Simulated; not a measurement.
# CH₃F₃NSi radical: one molecule under many settings

How do the results and run time of CH₃F₃NSi radical respond when the settings are drawn wide?

Method: the settings change from run to run; program: unnamed code, Gaussian basis.

## (1) The geometry

The geometry comes from an earlier relaxation with PBE0-D4 in a triple-zeta def2 set; it is a stationary point, not always the lowest conformer.

9 atoms, charge 0, spin multiplicity 2.

Atoms are counted from 1 here; the program's logs count them from 0.

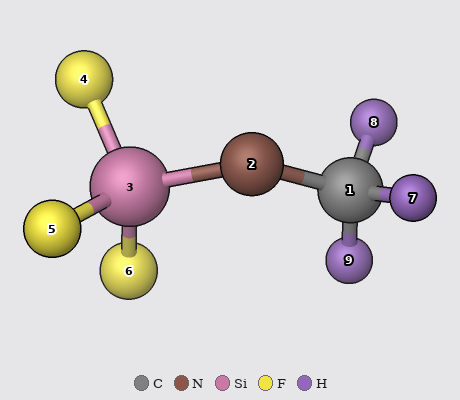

The geometry (carbon grey, nitrogen brown, silicon pink, fluorine yellow, hydrogen purple); atoms are numbered from 1 in the order of the file.

## (2) wB97/6-31++G**

Set apart from the defaults: charge -1, multiplicity 1, relativity set to none, the search for lower states set to light.

Contents of in.yaml:

```yaml
crystal:
  periodic: [false, false, false]
  atoms:
    - {symbol: C, position_ang: [0.177251, -1.166852, 0.814051]}
    - {symbol: N, position_ang: [0.542438, -0.465006, -0.359209]}
    - {symbol: Si, position_ang: [-0.050673, 1.064414, -0.820812]}
    - {symbol: F, position_ang: [-1.123476, 0.886231, -1.956913]}
    - {symbol: F, position_ang: [1.130696, 1.932134, -1.383259]}
    - {symbol: F, position_ang: [-0.722149, 1.890456, 0.344965]}
    - {symbol: H, position_ang: [0.945438, -1.894185, 1.092539]}
    - {symbol: H, position_ang: [-0.726653, -1.756285, 0.577989]}
    - {symbol: H, position_ang: [-0.084371, -0.537208, 1.673650]}
basis:
  gaussian: {orbitals: "6-31++G**"}
total_charge: -1
hamiltonian: {xc: {name: wB97}, pseudopotentials: {relativity: none}}
scf: {lower_state_search: light}
output: {forces: true}
```

The run is started by

```
$ dft run in.yaml --threads 2 --pin off --events-out ev --progress --plain --max-ram 32768MiB --backend cpu
```

The log of the run (excerpt; [...] marks lines left out):

```text
Functional definition: wB97
  name "wB97"
  cite "Chai & Head-Gordon, J. Chem. Phys. 128, 084106 (2008) doi:10.1063/1.2834918"
  cite "Becke, J. Chem. Phys. 107, 8554 (1997) doi:10.1063/1.475007"
[...]
  # The coefficients of nought are those of the uniform gas.
[...]
      + integral(e_c_pw_opposite_spin*poly(b97_u_opposite, 1, cos1, cos2, cos3, cos4))
1267 factors; their error is unknown
452 factors; integrals over basis functions are off by at most 2.2e-5 eV
[...]
mean field -18608.28225593 eV, -683.8417597589 hartree, gradient 6.7e-5 eV, S^2 0.000000; 0 other end points of the search recorded, 0 dependent functions left out
[...]
reference -18608.28223903 eV, -683.8417591378 hartree; 29, 29 occupied and 107, 107 virtual orbitals, 1267 factors
Total energy: -18608.28223903 eV, -683.8417591378 hartree
Atom 0 at     0.177251    -1.166852     0.814051 Å, force    -0.786106    -0.185713    -0.821320 eV/Å
Atom 1 at     0.542438    -0.465006    -0.359209 Å, force    -0.039240     3.022458    -1.172256 eV/Å
Atom 2 at    -0.050673     1.064414    -0.820812 Å, force     2.645911    -6.927037     2.419659 eV/Å
Atom 3 at    -1.123476     0.886231    -1.956913 Å, force    -1.825429     0.893091    -2.038811 eV/Å
Atom 4 at     1.130696     1.932134    -1.383259 Å, force     1.200940     2.020547    -1.284313 eV/Å
Atom 5 at    -0.722149     1.890456     0.344965 Å, force    -1.230102     1.814845     1.305714 eV/Å
Atom 6 at     0.945438    -1.894185     1.092539 Å, force     0.297300    -0.192384     0.428796 eV/Å
Atom 7 at    -0.726653    -1.756285     0.577989 Å, force    -0.338151    -0.522471     0.552747 eV/Å
Atom 8 at    -0.084371    -0.537208     1.673650 Å, force     0.074876     0.076664     0.609785 eV/Å
Dipole moment:    -0.397959     0.629994     0.026145 e Å
```

Run time: 12 s. Hardware: 2 threads, shared host.

Largest force 7.800 eV/Å.

## (3) revPBE0/ANO-RCC-VTZP

Set apart from the defaults: charge +1, multiplicity 1, coordinates scaled by 1.25.

Contents of in.yaml:

```yaml
crystal:
  periodic: [false, false, false]
  atoms:
    - {symbol: C, position_ang: [0.221564, -1.458565, 1.017564]}
    - {symbol: N, position_ang: [0.678047, -0.581257, -0.449012]}
    - {symbol: Si, position_ang: [-0.063341, 1.330517, -1.026015]}
    - {symbol: F, position_ang: [-1.404345, 1.107789, -2.446141]}
    - {symbol: F, position_ang: [1.413370, 2.415168, -1.729073]}
    - {symbol: F, position_ang: [-0.902686, 2.363071, 0.431207]}
    - {symbol: H, position_ang: [1.181797, -2.367731, 1.365673]}
    - {symbol: H, position_ang: [-0.908316, -2.195356, 0.722487]}
    - {symbol: H, position_ang: [-0.105464, -0.671510, 2.092062]}
basis:
  gaussian: {orbitals: ANO-RCC-VTZP}
total_charge: 1
hamiltonian: {xc: {name: revPBE0}}
output: {forces: true}
```

The command is unchanged.

The log of the run (excerpt; [...] marks lines left out):

```text
Functional definition: revPBE0
  name "revPBE0"
  cite "Zhang & Yang, Phys. Rev. Lett. 80, 890 (1998) doi:10.1103/PhysRevLett.80.890"
  cite "Adamo & Barone, J. Chem. Phys. 110, 6158 (1999) doi:10.1063/1.478522"
  cite "Perdew, Burke & Ernzerhof, Phys. Rev. Lett. 77, 3865 (1996) doi:10.1103/PhysRevLett.77.3865"
[...]
1635 factors; their error is unknown
[...]
mean field -18610.95879542 eV, -683.9401207706 hartree, gradient 7.2e-5 eV, S^2 0.000000; 0 other end points of the search recorded, 0 dependent functions left out
[...]
reference -18610.95886138 eV, -683.9401231948 hartree; 28, 28 occupied and 198, 198 virtual orbitals, 1635 factors
Total energy: -18610.95886138 eV, -683.9401231948 hartree
Relativity: scalar
Atom 0 at     0.221564    -1.458565     1.017564 Å, force     0.228999     0.365544     0.565580 eV/Å
Atom 1 at     0.678047    -0.581257    -0.449012 Å, force    -2.012266    -1.197153     3.554120 eV/Å
Atom 2 at    -0.063341     1.330517    -1.026015 Å, force    -1.712110     4.566988    -1.424571 eV/Å
Atom 3 at    -1.404345     1.107789    -2.446141 Å, force     4.172964     0.264111     4.411453 eV/Å
Atom 4 at     1.413370     2.415168    -1.729073 Å, force    -4.367801    -3.681099     2.282792 eV/Å
Atom 5 at    -0.902686     2.363071     0.431207 Å, force     2.601879    -3.398503    -4.195970 eV/Å
Atom 6 at     1.181797    -2.367731     1.365673 Å, force    -2.897205     3.020086    -1.742544 eV/Å
Atom 7 at    -0.908316    -2.195356     0.722487 Å, force     3.110969     2.259715     0.334420 eV/Å
Atom 8 at    -0.105464    -0.671510     2.092062 Å, force     0.874571    -2.199688    -3.785279 eV/Å
Dipole moment:     0.250017    -2.029505     1.274757 e Å
```

Run time: 27 s. Hardware: 2 threads, shared host; peak memory 0.87 GiB.

Largest force 6.151 eV/Å.

## (4) wB97X-V/6-31G

This run has finite nuclei, a point charge of -1.00 e beside it, high accuracy.

Contents of in.yaml:

```yaml
crystal:
  periodic: [false, false, false]
  atoms:
    - {symbol: C, position_ang: [0.177251, -1.166852, 0.814051]}
    - {symbol: N, position_ang: [0.542438, -0.465006, -0.359209]}
    - {symbol: Si, position_ang: [-0.050673, 1.064414, -0.820812]}
    - {symbol: F, position_ang: [-1.123476, 0.886231, -1.956913]}
    - {symbol: F, position_ang: [1.130696, 1.932134, -1.383259]}
    - {symbol: F, position_ang: [-0.722149, 1.890456, 0.344965]}
    - {symbol: H, position_ang: [0.945438, -1.894185, 1.092539]}
    - {symbol: H, position_ang: [-0.726653, -1.756285, 0.577989]}
    - {symbol: H, position_ang: [-0.084371, -0.537208, 1.673650]}
basis:
  gaussian: {orbitals: 6-31G, nuclear_model: gaussian, point_charges: [{charge: -1.00, position_ang: [4.149, -0.810, 0.591]}]}
magnetization: {spin_polarized: true, initial_magnetization: 1}
hamiltonian: {xc: {name: wB97X-V}}
accuracy: high
output: {forces: true}
```

Launched as before.

The log of the run (excerpt; [...] marks lines left out):

```text
Functional definition: wB97X-V
  name "wB97X-V"
  cite "Mardirossian & Head-Gordon, Phys. Chem. Chem. Phys. 16, 9904 (2014) doi:10.1039/C3CP54374A"
  cite "Becke, J. Chem. Phys. 107, 8554 (1997) doi:10.1063/1.475007"
  cite "Vydrov & Van Voorhis, J. Chem. Phys. 133, 244103 (2010) doi:10.1063/1.3521275"
[...]
      + integral(e_c_pw_opposite_spin*poly(b97_u_opposite, cos0, cos1)) + vv10(b, c)
1548 factors; integrals over basis functions are off by at most 5.1e-9 eV
349 factors; integrals over basis functions are off by at most 1.7e-9 eV
[...]
mean field -18597.15299673 eV, -683.4327670269 hartree, gradient 9.8e-8 eV, S^2 0.753144; 2 other end points of the search recorded, 0 dependent functions left out
[...]
reference -18597.15299656 eV, -683.4327670205 hartree; 29, 28 occupied and 35, 36 virtual orbitals, 1548 factors
Total energy: -18597.15299656 eV, -683.4327670205 hartree
Atom 0 at     0.177251    -1.166852     0.814051 Å, force    -0.068504    -0.612337     0.806696 eV/Å
Atom 1 at     0.542438    -0.465006    -0.359209 Å, force     0.060827    -1.033801    -0.355052 eV/Å
Atom 2 at    -0.050673     1.064414    -0.820812 Å, force     1.951619    -2.441709     1.077105 eV/Å
Atom 3 at    -1.123476     0.886231    -1.956913 Å, force    -2.764018    -0.298952    -2.748758 eV/Å
Atom 4 at     1.130696     1.932134    -1.383259 Å, force     2.524806     2.288342    -1.489666 eV/Å
Atom 5 at    -0.722149     1.890456     0.344965 Å, force    -1.790243     2.001948     2.635398 eV/Å
Atom 6 at     0.945438    -1.894185     1.092539 Å, force     0.172661     0.179447    -0.072911 eV/Å
Atom 7 at    -0.726653    -1.756285     0.577989 Å, force    -0.076596    -0.091173    -0.096227 eV/Å
Atom 8 at    -0.084371    -0.537208     1.673650 Å, force     0.118740     0.042602     0.123146 eV/Å
Dipole moment:     0.101249    -0.539820     0.569115 e Å
```

Wall time 79 s (2 threads, shared host); peak memory 0.72 GiB.

Largest force 3.910 eV/Å, dipole 3.80 D, ⟨S²⟩ 0.753.

## (5) PBE0-DH/def2-mTZVPP

Options: the search for lower states set to off.

in.yaml: that of step 4 with these lines changed.

```diff
@@ -13,6 +13,6 @@
 basis:
-  gaussian: {orbitals: 6-31G, nuclear_model: gaussian, point_charges: [{charge: -1.00, position_ang: [4.149, -0.810, 0.591]}]}
+  gaussian: {orbitals: def2-mTZVPP}
 magnetization: {spin_polarized: true, initial_magnetization: 1}
-hamiltonian: {xc: {name: wB97X-V}}
-accuracy: high
+hamiltonian: {xc: {name: PBE0-DH}}
+scf: {lower_state_search: off}
 output: {forces: true}
```

Same command.

The log of the run (excerpt; [...] marks lines left out):

```text
Functional definition: PBE0-DH
  name "PBE0-DH"
  cite "Brémond & Adamo, J. Chem. Phys. 135, 024106 (2011) doi:10.1063/1.3604569"
  cite "Perdew, Burke & Ernzerhof, Phys. Rev. Lett. 77, 3865 (1996) doi:10.1103/PhysRevLett.77.3865"
[...]
1410 factors; integrals over basis functions are off by at most 1.0e-3 eV
[...]
mean field -18593.43684384 eV, -683.2962009271 hartree, gradient 7.1e-6 eV, S^2 0.755702; 0 other end points of the search recorded, 0 dependent functions left out
10 core orbitals not correlated: weight in the atoms' cores, before any rotation towards them, 1.000 or more for the frozen orbitals, at most 0.000 for the correlated occupied ones
reference -18593.43685902 eV, -683.2962014849 hartree; 19, 18 occupied and 128, 129 virtual orbitals, 1410 factors
second order -33.86555997 eV of doubles, -0.00000000 eV of singles
[...]
Total energy: -18597.67005402 eV, -683.4517685317 hartree
Atom 0 at     0.177251    -1.166852     0.814051 Å, force    -0.138752    -0.149399     0.181561 eV/Å
Atom 1 at     0.542438    -0.465006    -0.359209 Å, force     0.042750    -0.009082    -0.029688 eV/Å
Atom 2 at    -0.050673     1.064414    -0.820812 Å, force    -0.034656     0.046341    -0.012544 eV/Å
Atom 3 at    -1.123476     0.886231    -1.956913 Å, force     0.035390     0.013229     0.039596 eV/Å
Atom 4 at     1.130696     1.932134    -1.383259 Å, force    -0.039537    -0.023142     0.020946 eV/Å
Atom 5 at    -0.722149     1.890456     0.344965 Å, force     0.024558    -0.031604    -0.041774 eV/Å
Atom 6 at     0.945438    -1.894185     1.092539 Å, force    -0.070187     0.118026    -0.045950 eV/Å
Atom 7 at    -0.726653    -1.756285     0.577989 Å, force     0.117114     0.088495     0.001659 eV/Å
Atom 8 at    -0.084371    -0.537208     1.673650 Å, force     0.063321    -0.052864    -0.113805 eV/Å
Dipole moment:    -0.070839    -0.378146     0.399713 e Å
Checks for a lower state left out: starts, cluster_reference, orbital_swaps, neighbouring_geometries, increment
```

Wall time 40 s (2 threads, shared host); peak memory 0.94 GiB.

Largest force 0.273 eV/Å, dipole 2.66 D, ⟨S²⟩ 0.756.

(Part 1 of 2 ends here.)
